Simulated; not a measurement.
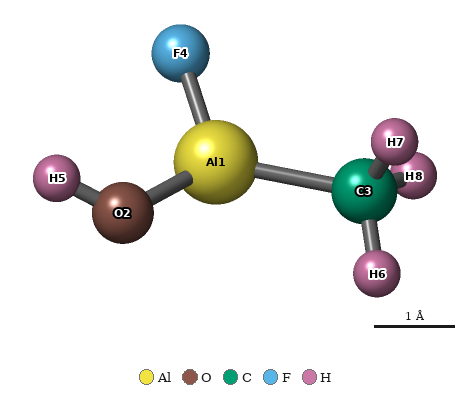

*The input geometry (ball-and-stick view, seen at a tilt; atoms are numbered from 1 in the order of the input). Sticks mark near contacts.*

# Geometry relaxation of CH₄AlFO (part 1 of 2)

System: CH₄AlFO.
Method: RKS PBE0-D4/def2-TZVP.

Figures and captions count atoms from 1; the log counts them from 0 in places.

Input:
```yaml
crystal:
  periodic: [false, false, false]
  atoms:
    - {symbol: Al, position_ang: [-0.234984, 0.542833, 0.099308]}
    - {symbol: O, position_ang: [1.100092, 1.425375, -0.509155]}
    - {symbol: C, position_ang: [-1.349888, -0.454232, -1.136560]}
    - {symbol: F, position_ang: [-0.872241, 1.089200, 1.545545]}
    - {symbol: H, position_ang: [1.422398, 2.213729, -0.076440]}
    - {symbol: H, position_ang: [-0.748816, -0.978736, -1.885171]}
    - {symbol: H, position_ang: [-2.025251, 0.213179, -1.680793]}
    - {symbol: H, position_ang: [-1.969620, -1.194636, -0.623328]}
basis:
  gaussian: {orbitals: def2-TZVP}
hamiltonian: {xc: pbe0, dispersion: d4}
relax: {f_tol: 0.005, max_steps: 200}
```

Run as:
```bash
dft run in.yaml --threads 8 --pin off --events-out ev --progress --plain --max-ram 19148MiB
```

The program's output:
```
Functional definition: PBE0
  name "PBE0"
  cite "Adamo & Barone, J. Chem. Phys. 110, 6158 (1999) doi:10.1063/1.478522"
  cite "Perdew, Burke & Ernzerhof, Phys. Rev. Lett. 77, 3865 (1996) doi:10.1103/PhysRevLett.77.3865"
  parent pbe
  parameter a = 0.25
  parameter kappa = 0.804
  parameter beta = 0.06672455060314922
  exchange = (1 - a)*pbe_x(kappa = kappa, mu = beta*pi^2/3) + a*exact_x
  correlation = pbe_c(beta = beta)
942 factors; their error is unknown
mean field evaluation 1: about -12448.7268 eV, gradient 8.1e1 eV
mean field evaluation 2: about -12433.3703 eV, gradient 1.2e2 eV
mean field evaluation 4: about -12460.3793 eV, gradient 5.8e0 eV
mean field evaluation 8: about -12460.4702 eV, gradient 2.8e-1 eV
mean field evaluation 16: about -12460.4703 eV, gradient 8.3e-6 eV
mean field -12460.47026819 eV, -457.9138363458 hartree, gradient 8.3e-6 eV, S^2 0.000000; 0 other end points of the search recorded, 0 dependent functions left out
the calculation of the forces begins
reference -12460.47029891 eV, -457.9138374748 hartree; 20, 20 occupied and 134, 134 virtual orbitals, 942 factors
relax step   1: F+E_penalty+E_count = -12460.56521844 eV  Δ(F+E_penalty+E_count) = +0.000e0 eV  max|allowed force component| = 1.298e0 eV/Å  Δτ_max = 0.0000 Å  (26 SCF iters, accepted)
these checks for a lower state are left out or cut short: starts, cluster_reference, orbital_swaps, neighbouring_geometries, increment
942 factors; their error is unknown
mean field -12460.57855807 eV, -457.9178159258 hartree, gradient 1.4e-5 eV, S^2 0.000000; 0 other end points of the search recorded, 0 dependent functions left out
[... from here on the field's lines of each further geometry are left out, up to the last ...]
relax step   2: F+E_penalty+E_count = -12460.67287913 eV  Δ(F+E_penalty+E_count) = -1.077e-1 eV  max|allowed force component| = 7.885e-1 eV/Å  Δτ_max = 0.1947 Å  (35 SCF iters, accepted)
relax step   3: F+E_penalty+E_count = -12460.69140512 eV  Δ(F+E_penalty+E_count) = -1.853e-2 eV  max|allowed force component| = 5.398e-1 eV/Å  Δτ_max = 0.0219 Å  (30 SCF iters, accepted)
relax step   4: F+E_penalty+E_count = -12460.70883394 eV  Δ(F+E_penalty+E_count) = -1.743e-2 eV  max|allowed force component| = 1.934e-1 eV/Å  Δτ_max = 0.0597 Å  (29 SCF iters, accepted)
relax step   5: F+E_penalty+E_count = -12460.70830493 eV  Δ(F+E_penalty+E_count) = +5.290e-4 eV  max|allowed force component| = 2.192e-1 eV/Å  Δτ_max = 0.0282 Å  (30 SCF iters, rejected (line search))
relax step   6: F+E_penalty+E_count = -12460.71154924 eV  Δ(F+E_penalty+E_count) = -2.715e-3 eV  max|allowed force component| = 4.442e-2 eV/Å  Δτ_max = 0.0137 Å  (31 SCF iters, accepted)
relax step   7: F+E_penalty+E_count = -12460.71294411 eV  Δ(F+E_penalty+E_count) = -1.395e-3 eV  max|allowed force component| = 4.151e-2 eV/Å  Δτ_max = 0.0431 Å  (29 SCF iters, accepted)
relax step   8: F+E_penalty+E_count = -12460.71317028 eV  Δ(F+E_penalty+E_count) = -2.262e-4 eV  max|allowed force component| = 3.851e-2 eV/Å  Δτ_max = 0.0173 Å  (30 SCF iters, accepted)
relax step   9: F+E_penalty+E_count = -12460.71355050 eV  Δ(F+E_penalty+E_count) = -3.802e-4 eV  max|allowed force component| = 1.133e-2 eV/Å  Δτ_max = 0.0333 Å  (31 SCF iters, accepted)
relax step  10: F+E_penalty+E_count = -12460.71373996 eV  Δ(F+E_penalty+E_count) = -1.895e-4 eV  max|allowed force component| = 2.136e-2 eV/Å  Δτ_max = 0.0307 Å  (30 SCF iters, accepted)
relax step  11: F+E_penalty+E_count = -12460.71389367 eV  Δ(F+E_penalty+E_count) = -1.537e-4 eV  max|allowed force component| = 4.801e-2 eV/Å  Δτ_max = 0.0361 Å  (30 SCF iters, accepted)
relax step  12: F+E_penalty+E_count = -12460.71408539 eV  Δ(F+E_penalty+E_count) = -1.917e-4 eV  max|allowed force component| = 3.644e-2 eV/Å  Δτ_max = 0.0135 Å  (31 SCF iters, accepted)
relax step  13: F+E_penalty+E_count = -12460.71436930 eV  Δ(F+E_penalty+E_count) = -2.839e-4 eV  max|allowed force component| = 3.223e-2 eV/Å  Δτ_max = 0.0382 Å  (30 SCF iters, accepted)
relax step  14: F+E_penalty+E_count = -12460.71236196 eV  Δ(F+E_penalty+E_count) = +2.007e-3 eV  max|allowed force component| = 1.365e-1 eV/Å  Δτ_max = 0.1039 Å  (30 SCF iters, rejected (line search))
relax step  15: F+E_penalty+E_count = -12460.70495668 eV  Δ(F+E_penalty+E_count) = +9.413e-3 eV  max|allowed force component| = 3.058e-1 eV/Å  Δτ_max = 0.0330 Å  (29 SCF iters, rejected (line search))
relax step  16: F+E_penalty+E_count = -12460.71454185 eV  Δ(F+E_penalty+E_count) = -1.726e-4 eV  max|allowed force component| = 2.670e-3 eV/Å  Δτ_max = 0.0146 Å  (31 SCF iters, accepted)
relax step  17: F+E_penalty+E_count = -12460.71475648 eV  Δ(F+E_penalty+E_count) = -2.146e-4 eV  max|allowed force component| = 1.486e-2 eV/Å  Δτ_max = 0.0415 Å  (30 SCF iters, accepted)
relax step  18: F+E_penalty+E_count = -12460.71451616 eV  Δ(F+E_penalty+E_count) = +2.403e-4 eV  max|allowed force component| = 9.141e-2 eV/Å  Δτ_max = 0.0655 Å  (30 SCF iters, rejected (line search))
relax step  19: F+E_penalty+E_count = -12460.71489139 eV  Δ(F+E_penalty+E_count) = -1.349e-4 eV  max|allowed force component| = 1.587e-2 eV/Å  Δτ_max = 0.0304 Å  (30 SCF iters, accepted)
relax step  20: F+E_penalty+E_count = -12460.71495629 eV  Δ(F+E_penalty+E_count) = -6.490e-5 eV  max|allowed force component| = 3.972e-2 eV/Å  Δτ_max = 0.0405 Å  (30 SCF iters, accepted)
relax step  21: F+E_penalty+E_count = -12460.71502656 eV  Δ(F+E_penalty+E_count) = -7.027e-5 eV  max|allowed force component| = 1.480e-2 eV/Å  Δτ_max = 0.0033 Å  (32 SCF iters, accepted)
relax step  22: F+E_penalty+E_count = -12460.71507493 eV  Δ(F+E_penalty+E_count) = -4.837e-5 eV  max|allowed force component| = 9.775e-3 eV/Å  Δτ_max = 0.0078 Å  (32 SCF iters, accepted)
relax step  23: F+E_penalty+E_count = -12460.71511484 eV  Δ(F+E_penalty+E_count) = -3.991e-5 eV  max|allowed force component| = 4.815e-3 eV/Å  Δτ_max = 0.0131 Å  (31 SCF iters, accepted)
relax step  24: F+E_penalty+E_count = -12460.71511894 eV  Δ(F+E_penalty+E_count) = -4.098e-6 eV  max|allowed force component| = 2.842e-2 eV/Å  Δτ_max = 0.0397 Å  (30 SCF iters, accepted)
relax step  25: F+E_penalty+E_count = -12460.71516259 eV  Δ(F+E_penalty+E_count) = -4.365e-5 eV  max|allowed force component| = 5.529e-3 eV/Å  Δτ_max = 0.0050 Å  (33 SCF iters, accepted)
relax step  26: F+E_penalty+E_count = -12460.71516867 eV  Δ(F+E_penalty+E_count) = -6.080e-6 eV  max|allowed force component| = 2.697e-3 eV/Å  Δτ_max = 0.0035 Å  (33 SCF iters, accepted)
the calculation of the forces begins
reference -12460.62023531 eV, -457.9193475358 hartree; 20, 20 occupied and 134, 134 virtual orbitals, 942 factors
relax step  27: F+E_penalty+E_count = -12460.71517243 eV  Δ(F+E_penalty+E_count) = -3.766e-6 eV  max|allowed force component| = 6.851e-4 eV/Å  Δτ_max = 0.0078 Å  (32 SCF iters, accepted)
```

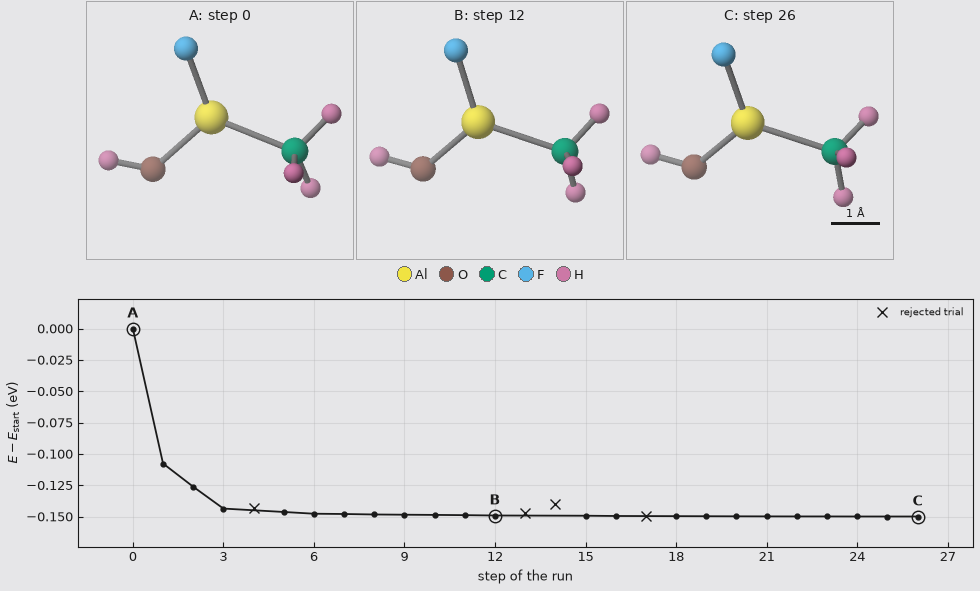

*Frames of the relaxation (ball-and-stick view, seen at a tilt) above the curves, on which the letters mark them (the first geometry is step 0 here and step 1 in the log).*

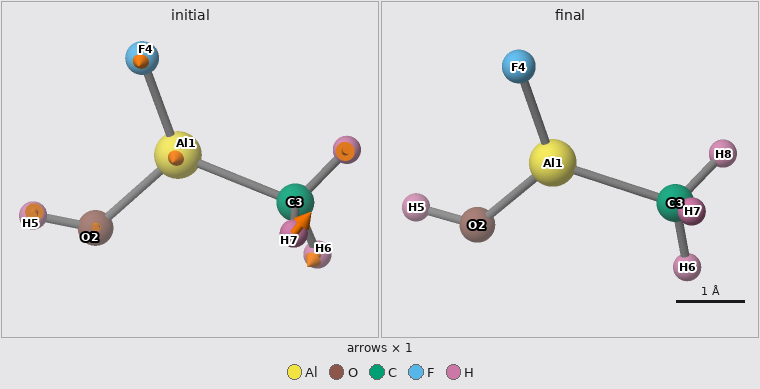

*Before (left) and after (right) the relaxation, at one scale (ball-and-stick view, seen at a tilt). The orange arrows give the displacements, at true length.*

After 26 geometry steps the energy has fallen by 0.150 eV. The largest force component goes from 1.3 to 0.00068 eV/Å. The line search rejected the trial steps at points 4, 13, 14, 17 (counted from 0) and went back. The largest move after the best rigid fit is that of H7, 0.43 Å. Largest moves by element: H 0.43 Å, Al 0.30 Å, F 0.30 Å, O 0.10 Å, C 0.02 Å. Distances before and after: Al1–O2 1.712 → 1.689 Å, Al1–F4 1.672 → 1.654 Å, Al1–C3 1.940 → 1.929 Å. Among the angles that change: O2–Al1–F4 115.9° → 118.3°, O2–Al1–C3 119.1° → 121.2°. (Atoms are counted from 1 in the order of the input.)

```
942 factors; their error is unknown
mean field -12460.62020411 eV, -457.9193463893 hartree, gradient 4.8e-5 eV, S^2 0.000000; 1 other end points of the search recorded, 0 dependent functions left out
the calculation of the forces begins
reference -12460.62023531 eV, -457.9193475358 hartree; 20, 20 occupied and 134, 134 virtual orbitals, 942 factors
Total energy: -12460.71520363 eV, -457.9228375573 hartree
Atom 0 at    -0.385973     0.779492    -0.019321 Å, force    -0.000633     0.000620    -0.000356 eV/Å
Atom 1 at     1.144094     1.344817    -0.457410 Å, force     0.000446    -0.000240    -0.000156 eV/Å
Atom 2 at    -1.360639    -0.443295    -1.149458 Å, force     0.000669    -0.000443    -0.000685 eV/Å
Atom 3 at    -1.034188     1.302226     1.409266 Å, force     0.000252     0.000198     0.000567 eV/Å
Atom 4 at     1.658597     1.950870     0.072986 Å, force    -0.000180    -0.000043     0.000218 eV/Å
Atom 5 at    -0.790802    -0.700560    -2.044266 Å, force    -0.000034     0.000235     0.000079 eV/Å
Atom 6 at    -2.313845    -0.009184    -1.463734 Å, force    -0.000429     0.000296    -0.000086 eV/Å
Atom 7 at    -1.595553    -1.367654    -0.614656 Å, force    -0.000090    -0.000622     0.000419 eV/Å
Dipole moment:     0.058656    -0.034996    -0.109232 e Å
```

Trajectory as extended XYZ (Å, eV, eV/Å), 27 frames, from step=1 to step=27:
```
8
Properties=species:S:1:pos:R:3:forces:R:3 step=1 energy=-12460.56522
Al   -0.2350    0.5428    0.0993   -0.3805   1.2983  -0.2979
O     1.1001    1.4254   -0.5092   -0.3051  -0.5140   0.1830
C    -1.3499   -0.4542   -1.1366    0.2265  -0.4981   0.1556
F    -0.8722    1.0892    1.5455    0.3097  -0.4280  -0.2589
H     1.4224    2.2137   -0.0764    0.0809  -0.0228   0.1016
H    -0.7488   -0.9787   -1.8852   -0.0277   0.0107   0.0214
H    -2.0253    0.2132   -1.6808    0.0989   0.1435   0.1368
H    -1.9696   -1.1946   -0.6233   -0.0027   0.0104  -0.0416
8
Properties=species:S:1:pos:R:3:forces:R:3 step=2 energy=-12460.67288
Al   -0.3358    0.6891    0.0197    0.2764   0.2708   0.5810
O     1.1078    1.4432   -0.5080   -0.4827  -0.0620   0.1564
C    -1.3615   -0.4750   -1.1452    0.1387   0.0579   0.1366
F    -0.8378    1.0483    1.5879    0.1787  -0.1892  -0.7885
H     1.4943    2.1841   -0.0356   -0.0354  -0.2064  -0.0416
H    -0.7386   -0.9952   -1.8780    0.0039   0.0924   0.0426
H    -2.0442    0.1782   -1.6953   -0.1105  -0.0632  -0.1120
H    -1.9626   -1.2159   -0.6121    0.0308   0.0997   0.0256
8
Properties=species:S:1:pos:R:3:forces:R:3 step=3 energy=-12460.69140
Al   -0.3311    0.6837    0.0231    0.1764   0.3223   0.3501
O     1.0964    1.4494   -0.5165   -0.3884  -0.1114   0.1242
C    -1.3624   -0.4645   -1.1450    0.0921   0.0045   0.0885
F    -0.8390    1.0448    1.5780    0.1405  -0.1596  -0.5398
H     1.4990    2.1680   -0.0271    0.0080  -0.1198  -0.0120
H    -0.7314   -0.9843   -1.8703   -0.0018   0.0508   0.0179
H    -2.0581    0.1663   -1.7072   -0.0379  -0.0413  -0.0376
H    -1.9516   -1.2068   -0.6016    0.0111   0.0544   0.0087
8
Properties=species:S:1:pos:R:3:forces:R:3 step=4 energy=-12460.70883
Al   -0.3441    0.7073    0.0137    0.0807   0.1447  -0.0095
O     1.0697    1.4671   -0.5346   -0.0266   0.1282   0.1934
C    -1.3654   -0.4465   -1.1450   -0.0574  -0.0094  -0.0382
F    -0.8355    1.0294    1.5614    0.0060  -0.0292  -0.0462
H     1.5263    2.1224    0.0001   -0.0705  -0.1910  -0.1440
H    -0.7140   -0.9627   -1.8539   -0.0096   0.0010  -0.0125
H    -2.0902    0.1335   -1.7308    0.0826  -0.0529   0.0741
H    -1.9250   -1.1936   -0.5775   -0.0052   0.0085  -0.0171
8
Properties=species:S:1:pos:R:3:forces:R:3 step=5 energy=-12460.70831 accepted=F
Al   -0.3403    0.7205    0.0158   -0.2192  -0.1283  -0.1478
O     1.0667    1.4822   -0.5249   -0.0353  -0.0456  -0.0503
C    -1.3694   -0.4565   -1.1512    0.1081   0.2184   0.1588
F    -0.8422    1.0452    1.5590    0.0009  -0.0330  -0.0348
H     1.5507    2.1101    0.0071    0.0621   0.0358   0.0334
H    -0.7204   -0.9600   -1.8706   -0.0045  -0.0109  -0.0016
H    -2.1049    0.1232   -1.7226    0.0701  -0.0396   0.0563
H    -1.9185   -1.2079   -0.5793    0.0177   0.0034  -0.0141
8
Properties=species:S:1:pos:R:3:forces:R:3 step=6 energy=-12460.71155
Al   -0.3472    0.7165    0.0116   -0.0037   0.0135  -0.0307
O     1.0630    1.4748   -0.5337   -0.0444   0.0184   0.0319
C    -1.3646   -0.4485   -1.1450   -0.0050   0.0256   0.0086
F    -0.8377    1.0285    1.5598   -0.0105  -0.0090  -0.0032
H     1.5353    2.1121    0.0009    0.0329  -0.0247  -0.0210
H    -0.7139   -0.9621   -1.8562   -0.0046  -0.0009  -0.0064
H    -2.0900    0.1308   -1.7272    0.0331  -0.0268   0.0286
H    -1.9232   -1.1955   -0.5769    0.0023   0.0039  -0.0078
8
Properties=species:S:1:pos:R:3:forces:R:3 step=7 energy=-12460.71294
Al   -0.3583    0.7258    0.0109    0.0022   0.0240   0.0411
O     1.0514    1.4818   -0.5265    0.0415   0.0266  -0.0220
C    -1.3627   -0.4472   -1.1445    0.0048   0.0083   0.0033
F    -0.8645    1.0309    1.5554   -0.0071  -0.0032  -0.0007
H     1.5729    2.0939   -0.0096   -0.0329  -0.0348  -0.0046
H    -0.7107   -0.9460   -1.8646   -0.0046  -0.0042  -0.0085
H    -2.1032    0.1227   -1.7141   -0.0009  -0.0087  -0.0031
H    -1.9032   -1.2050   -0.5737   -0.0029  -0.0081  -0.0054
```

The PBE0-D4/def2-TZVP relaxation behind this (8 atoms in its input) took 24 s of wall time on 8 threads of Arm Neoverse V1. The host was shared, and the program was a development build.
